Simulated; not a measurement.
# Phonons of LiB (Imma) against volume, part 2 of 2

Aim: how the phonons of LiB (Imma) shift with volume, and the thermal expansion that follows.

DFT PBEsol, scalar-relativistic, plane waves, PAW; PAW set soft_1.

So far, highest frequency on the path or at a solved wavevector (cm⁻¹): step 2 (response at finite wavevector) 1351.

## Step 4: Phonons at the other volume, volume ratio 0.97

The phonons are repeated at this volume on the same k and q meshes.

File input.yaml:

```yaml
crystal:
  lattice:
    - [-1.5296808856, 3.0290000226, 2.7606322933]
    - [1.5296808856, -3.0290000226, 2.7606322933]
    - [1.5296808856, 3.0290000226, -2.7606322933]
  atoms:
    - { symbol: Li, position: [0.5, 0.5, 0.0] }
    - { symbol: Li, position: [0.0, 0.5, 0.5] }
    - { symbol: B, position: [0.5303146318, 0.7803146318, 0.75] }
    - { symbol: B, position: [0.4696853682, 0.2196853682, 0.25] }
kpoints:
  mp_grid: { grid: [16, 16, 16] }
hamiltonian:
  xc: pbesol
  pseudopotentials: { kind: paw, paw: { folder: soft_1 }, xc_functional: pbe }
scf:
  occupations: { method: methfessel_paxton, width: 0.2 }
output:
  eigenvalues: true
phonons:
  method: dfpt
  qmesh: [2, 2, 2]
  temperatures: { t_max: 1000, t_step: 50 }
  qpath:
    path:
      - [[0.0, 0.0, 0.0], [0.5, -0.5, 0.5], [0.31375924, -0.31375924, 0.68624076]]
      - [[-0.31375924, 0.31375924, 0.31375924], [0.0, 0.0, 0.0], [0.45766274, 0.45766274, -0.45766274]]
      - [[0.54233726, -0.45766274, 0.45766274], [0.5, -0.5, 0.5]]
      - [[0.0, 0.0, 0.0], [0.0, 0.5, 0.0], [0.25, 0.25, 0.25], [0.5, 0.0, 0.0], [0.0, 0.0, 0.0], [0.0, 0.0, 0.5], [0.25, 0.25, 0.25]]
    npoints: 10
```

On the command line:

```bash
dft run input.yaml --threads 4 --pin off --max-ram 10240MiB --backend cpu --events-out ev --progress --plain --runs-dir out
```

Numbers of over 12 decimals in the logs are rounded to 6 here.

Log:

```text
[...]
Crystal: 4 atoms, lattice volume = 51.164 Å³
Basis set: ecut = 420 eV, 999 PW (Γ), exchange–correlation on 60×60×60 points (8 copies of the dense FFT grid, shifted against one another)
Bands: 10, of which v1, the nominal top of the filled ones, is band 6 counted from 1 (5 counted from 0)
Symmetry: 8 space group operations
k-points: 621 of 4096
[...]
SCF iter   1: F=—  HF=-713.443640 eV  |F-HF|=—  |Δ(HF+E_count)|=         —  Δρ=6.99e-2  dr2=5.11e0  ethr=3.10e-3  ⟨swp⟩=5.1  Hψ=37895  notcnv=0
[...]
SCF iter   9: F=-711.546568 eV  HF=-711.546568 eV  |F-HF|=0.00e0  |Δ(HF+E_count)|=  6.25e-12  S|Δr|=    0.00e0  Δρ=2.36e-8  dr2=1.71e-13  ethr=1.00e-12  ⟨swp⟩=6.1  Hψ=30388  notcnv=0
SCF 1 converged in 9 iterations: F = -711.546568 eV  dr2 = 1.71e-13
[...]
SCF iter   4: F=-711.546568 eV  HF=-711.546568 eV  |F-HF|=3.07e-12  |Δ(HF+E_count)|=  4.77e-12  S|Δr|=    0.00e0  Δρ=6.69e-8  dr2=4.42e-12  ethr=1.00e-12  ⟨swp⟩=3.0  Hψ=19093  notcnv=0
SCF 2 converged in 4 iterations: F = -711.546568 eV  dr2 = 4.42e-12
[...]
NSCF: frozen V_eff on 621 k-points
[...]
SCF converged after 9 iterations
[...]
Free energy (F): -711.546568 eV
[...]
Internal energy: -711.547420 eV  (E = F + TS)
E sigma→0 (E₀):  -711.546781 eV
Entropy (-TS):   0.000852 eV (0.213 meV/atom)
Fermi energy:    3.014355 eV
[...]
--- Band table (eV; the first three rows and the last of 621) ---
[...]
ASR residual: 1.566e-5 → 0.000e0 eV/Å²; symmetrization residual: 1.173e-7 eV/Å²
  ASR residual per site (eV/Å²): 1.70e-6 1.70e-6 1.57e-5 1.57e-5
[...]
--- Phonons (arbitrary-q DFPT): 5 irreducible q on the 2×2×2 mesh ---
[...]
interpolated dispersion: 114 rows × 12 modes
[...]
zero-point energy: 0.345149 eV/cell   skipped modes (ω ≤ 0): 86, of them read as no rigid motion or as one in doubt: 83 (1.953e-2 modes/cell left out, lowest -62.64 cm⁻¹)   left out of the sums: 1.66e-3 of the cell's modes: C_V's classical limit lies that fraction below 3 k_B per atom; for a crystal, a wire or a layer, F and S can be off by more, and a phonons.interpolated_qmesh denser along its periods is the remedy for the sampling
```

Wall time 6.7 min (4 threads of Arm Neoverse V1, shared host); peak memory 2.6 GiB; 26 min of CPU time.

This step gave:

```yaml
sum_rule_residual_before_enforcement: 1.57e-5 eV/Å²
lowest_frequency_on_the_path: -62.64 cm⁻¹
highest_frequency_on_the_path_or_at_a_solved_wavevector: 1361 cm⁻¹
highest_optical_mode_at_the_zone_centre_no_lo_to_term: 1353 cm⁻¹
lowest_optical_zone_centre_mode: 210.5 cm⁻¹
lowest_mode_on_the_q_mesh_acoustic_modes_at_gamma_apart: -62.64 cm⁻¹
```

Frequencies (cm⁻¹) solved at each irreducible wavevector; negative means imaginary. Frequencies by wavevector, by row:

```
q in reciprocal lattice units  star  mode 1  mode 2  mode 3  mode 4  mode 10  mode 11  mode 12
                        0 0 0     1       0       0       0   210.5    588.7    601.1     1353
                     0 0 -0.5     2   196.2   196.2   284.4   284.4    613.4     1120     1120
                     0 -0.5 0     2   118.8   217.1   288.6   310.1    621.1     1115     1125
                  0 -0.5 -0.5     2      74   113.1     190   203.5    594.8    660.6     1361
               -0.5 -0.5 -0.5     1   -62.6     169     225   266.8    629.7    669.1     1351
```

The highest optical mode at the zone centre (no LO-TO term) is 1353.0 cm⁻¹, +10.3 cm⁻¹ against the base run.

## Step 5: Relaxing at another volume, volume ratio 1.03

The volume is scaled by 1.03 and held, while shape and atoms relax as far as symmetry allows. The modes can then be followed against volume.

input.yaml, the sections that differ from step 4:

```yaml
crystal:
  lattice:
    - [-1.5505432187, 3.0808555336, 2.8432756186]
    - [1.5505432187, -3.0808555336, 2.8432756186]
    - [1.5505432187, 3.0808555336, -2.8432756186]
  atoms:
    - { symbol: Li, position: [0.5, 0.5, 0.0] }
    - { symbol: Li, position: [0.0, 0.5, 0.5] }
    - { symbol: B, position: [0.5283069027, 0.7783069027, 0.75] }
    - { symbol: B, position: [0.4716930973, 0.2216930973, 0.25] }
output:
  forces: true
  stress: true
  eigenvalues: true
  write_density: true
  write_potential: true
  elf: true
  volumetric_format: npy
relax:
  adjacent_minimum: "off"
  f_tol: 0.001
  max_steps: 60
  cell: { stress_tol: 0.01, fix: [volume] }
# kpoints, hamiltonian, scf: as in step 4
# phonons: removed
```

Log:

```text
[...]
Crystal: 4 atoms, lattice volume = 54.329 Å³
Basis set: ecut = 420 eV, 1083 PW (Γ), exchange–correlation on 60×60×60 points (8 copies of the dense FFT grid, shifted against one another)
Bands: 10, of which v1, the nominal top of the filled ones, is band 6 counted from 1 (5 counted from 0)
Symmetry: 8 space group operations
[...]
k-points: 621 of 4096
[...]
--- Relaxed structure (5 steps of the walk, 5 accepted, 1 SCFs on fresh bases) ---
[...]
cell:  # Å, volume = 54.3293 Å³
    - [-1.540878, 3.075172, 2.866398]
    - [1.540878, -3.075172, 2.866398]
    - [1.540878, 3.075172, -2.866398]
  atoms:
    - { symbol: Li, position: [0.5, 0.5, 1.604319515358354e-19] }
    - { symbol: Li, position: [0, 0.5, 0.5] }
    - { symbol: B, position: [0.526442, 0.776442, 0.750000] }
    - { symbol: B, position: [0.473558, 0.223558, 0.25] }
[key lines of the parts left out:]
SCF converged after 5 iterations
Free energy (F): -711.546914 eV
Fermi energy:    2.759612 eV
P = ⅓ Tr σ = -0.9729 GPa (-9.729 kbar)
```

Elapsed: 33 s, on 4 threads; peak memory 0.67 GiB; 2.2 min of CPU time.

Relaxation path:

```
step  energy less that of the first step (eV)  largest force component (eV/Å)  pressure (GPa)  volume (Å³)
   1                                   0.0000                          0.1363           -1.89        54.33
   2                                  -0.0037                          0.0960           -1.33        54.33
   3                                  -0.0045                          0.0395           -1.02        54.33
   4                                  -0.0046                          0.0073           -0.97        54.33
   5                                  -0.0046                          0.0006           -0.97        54.33
  6*                                  -0.0046                          0.0005           -0.97        54.33
```

Relaxation steps marked * repeat the geometry before them on a plane-wave basis chosen anew for their cell, so energy and pressure can jump there.

The run keeps the 8 symmetry operations that it works with, so distortions that break them were not tested.

```
conventional cell, symmetrised  before  after  change
                         a (Å)   3.101  3.082  -0.6 %
                         b (Å)   6.162  6.150  -0.2 %
                         c (Å)   5.687  5.733  +0.8 %
              volume (Å³/atom)   13.58  13.58  -0.0 %
```

The atoms that moved most (Å, as changes of fractional coordinates times the final cell):

```
atom     dx     dy      dz  length
  B3  0.000  0.000  -0.011   0.011
  B4  0.000  0.000   0.011   0.011
```

The relaxed structure:

```xyz
4
Lattice="-1.5409 3.0752 2.8664 1.5409 -3.0752 2.8664 1.5409 3.0752 -2.8664" Properties=species:S:1:pos:R:3 pbc="T T T"
Li    0.0000    0.0000    2.8664
Li    1.5409    0.0000    0.0000
B     1.5409    1.5376    1.5848
B     0.0000    1.5376    1.2816
```

This step gave:

| Item | Value |
| --- | --- |
| pressure | -0.9729 GPa |
| volume per atom | 13.58 Å³ |

The relaxation ends with a largest force component of 5.2e-4 eV/Å.

## Step 6: Phonons at the other volume, volume ratio 1.03

The phonons are repeated at this volume on the same k and q meshes.

File input.yaml:

```yaml
crystal:
  lattice:
    - [-1.5408778077, 3.0751721589, 2.8663982925]
    - [1.5408778077, -3.0751721589, 2.8663982925]
    - [1.5408778077, 3.0751721589, -2.8663982925]
  atoms:
    - { symbol: Li, position: [0.5, 0.5, 0.0] }
    - { symbol: Li, position: [0.0, 0.5, 0.5] }
    - { symbol: B, position: [0.5264423091, 0.7764423091, 0.75] }
    - { symbol: B, position: [0.4735576909, 0.2235576909, 0.25] }
kpoints:
  mp_grid: { grid: [16, 16, 16] }
hamiltonian:
  xc: pbesol
  pseudopotentials: { kind: paw, paw: { folder: soft_1 }, xc_functional: pbe }
scf:
  occupations: { method: methfessel_paxton, width: 0.2 }
output:
  eigenvalues: true
phonons:
  method: dfpt
  qmesh: [2, 2, 2]
  temperatures: { t_max: 1000, t_step: 50 }
  qpath:
    path:
      - [[0.0, 0.0, 0.0], [0.5, -0.5, 0.5], [0.31276789, -0.31276789, 0.68723211]]
      - [[-0.31276789, 0.31276789, 0.31276789], [0.0, 0.0, 0.0], [0.4672072, 0.4672072, -0.4672072]]
      - [[0.5327928, -0.4672072, 0.4672072], [0.5, -0.5, 0.5]]
      - [[0.0, 0.0, 0.0], [0.0, 0.5, 0.0], [0.25, 0.25, 0.25], [0.5, 0.0, 0.0], [0.0, 0.0, 0.0], [0.0, 0.0, 0.5], [0.25, 0.25, 0.25]]
    npoints: 10
```

Log:

```text
[...]
Crystal: 4 atoms, lattice volume = 54.329 Å³
Basis set: ecut = 420 eV, 1099 PW (Γ), exchange–correlation on 60×60×60 points (8 copies of the dense FFT grid, shifted against one another)
Bands: 10, of which v1, the nominal top of the filled ones, is band 6 counted from 1 (5 counted from 0)
Symmetry: 8 space group operations
k-points: 621 of 4096
[...]
Entropy (-TS):   0.000844 eV (0.211 meV/atom)
Fermi energy:    2.759612 eV
[...]
--- Band table (eV; the first three rows and the last of 621) ---
[...]
ASR residual: 2.168e-5 → 0.000e0 eV/Å²; symmetrization residual: 1.043e-7 eV/Å²
  ASR residual per site (eV/Å²): 2.57e-6 2.57e-6 2.17e-5 2.17e-5
[...]
--- Phonons (arbitrary-q DFPT): 5 irreducible q on the 2×2×2 mesh ---
[...]
interpolated dispersion: 114 rows × 12 modes
[...]
[key lines of the parts left out:]
SCF converged after 9 iterations
Free energy (F): -711.546914 eV
```

The job ended after 6.9 min (4 threads; peak memory 2.7 GiB).

This step gave:

```
sum-rule residual before enforcement                    : 2.17e-5 eV/Å²
lowest frequency on the path                            : 0 cm⁻¹
highest frequency on the path or at a solved wavevector : 1340 cm⁻¹
mean frequency                                          : 447.3 cm⁻¹
highest optical mode at the zone centre (no LO-TO term) : 1331 cm⁻¹
lowest optical zone-centre mode                         : 198.4 cm⁻¹
lowest mode on the q mesh (acoustic modes at Γ apart)   : 60.46 cm⁻¹
```

The highest optical mode at the zone centre (no LO-TO term) is 1331.4 cm⁻¹, -11.3 cm⁻¹ against the base run.

## Step 7: Grüneisen parameters

The Grüneisen parameter of a mode is minus the logarithmic change of its frequency with volume, −d ln ω / d ln V; weighted by heat capacity it gives the expansion.

Numbers from this step:

- bulk modulus: 34.3 GPa

The phonon branches at the labelled points (cm⁻¹):

```
     point  branch 1  branch 2  branch 3  branch 4  branch 9  branch 10  branch 11  branch 12
         Γ         0         0         0       214       557        577        577       1343
         X        10       158       210       250       444        613        652       1341
        F0       110       279       293       305       600        602        927       1235
jump to Σ0       110       279       293       305       600        602        927       1235
         Γ         0         0         0       214       557        577        577       1343
        Λ0        24       156       210       250       447        612        652       1341
jump to G0        24       156       210       250       447        612        652       1341
         X        10       158       210       250       444        613        652       1341
 jump to Γ         0         0         0       214       557        577        577       1343
         R       125       220       286       308       597        598       1110       1119
         W       184       184       299       299       598        598       1118       1118
         S        76       105       190       208       547        570        643       1351
         Γ         0         0         0       214       557        577        577       1343
         T       199       199       284       284       592        592       1115       1115
         W       184       184       299       299       598        598       1118       1118
```

The same for volume x 0.97:

```
point  branch 1  branch 2  branch 3  branch 4  branch 9  branch 10  branch 11  branch 12
    Γ         0         0         0       210       583        589        601       1353
    X       -63       169       225       267       463        630        669       1351
   F0        98       280       299       309       619        621        932       1242
   Σ0        98       280       299       309       619        621        932       1242
    Γ         0         0         0       210       583        589        601       1353
   Λ0       -57       166       225       267       466        630        668       1351
   G0       -57       166       225       267       466        630        668       1351
    X       -63       169       225       267       463        630        669       1351
    Γ         0         0         0       210       583        589        601       1353
    R       119       217       289       310       617        621       1115       1125
    W       180       180       308       308       620        620       1123       1123
    S        74       113       190       204       558        595        661       1361
    Γ         0         0         0       210       583        589        601       1353
    T       196       196       284       284       613        613       1120       1120
```

The same for volume x 1.03:

```
point  branch 1  branch 2  branch 3  branch 4  branch 9  branch 10  branch 11  branch 12
    Γ         0         0         0       198       533        554        566       1331
    X        60       147       195       235       426        597        636       1330
   F0       119       278       288       300       581        585        924       1228
   Σ0       119       278       288       300       581        585        924       1228
    Γ         0         0         0       198       533        554        566       1331
   Λ0        63       145       195       235       428        597        636       1331
   G0        63       145       195       235       428        597        636       1331
    X        60       147       195       235       426        597        636       1330
    Γ         0         0         0       198       533        554        566       1331
    R       131       222       283       306       577        577       1105       1113
    W       188       188       291       291       577        577       1112       1112
    S        78        98       190       212       537        546        626       1340
    Γ         0         0         0       198       533        554        566       1331
    T       201       201       282       282       572        572       1109       1109
```

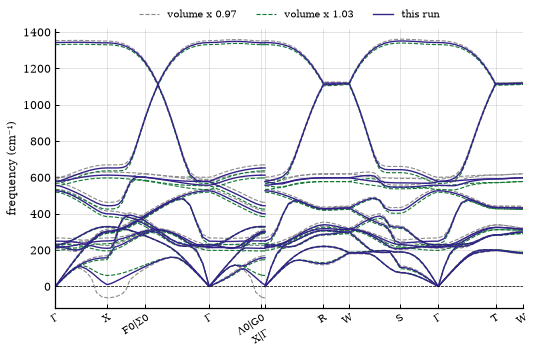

Phonon branches along the path; dashed: volume x 0.97 and volume x 1.03.

## Step 8: What came out

| Item | Value |
| --- | --- |
| bulk modulus | 34.3 GPa |

What this shows: No expansion is given, because modes are imaginary at one volume or more. The highest optical mode at Γ goes from 1353 to 1331 cm⁻¹ as the cell grows, a Grüneisen parameter of 0.27. Branches are matched by rank, so values near crossings are rough. The q mesh stands for a supercell only 6.1 Å across, so branches between the solved wavevectors are rough. With no gap, or one that is small against the smearing, the frequencies hang on the k mesh and the smearing, most of all near Kohn anomalies. The PAW files were made for PBE and serve the other functionals too. A phonon run warned that its eigensolver left some bands unconverged in a pass.

[Logs are printed without paths, hosts, clocks, repeated set-up lines and the standing remarks that a program may print on its own settings, such as how far it seeks lower states.]

[Hosts, paths, dates, database ids (printed as entryN), source tags and the programs' standing remarks are cut or masked in the printed files.]
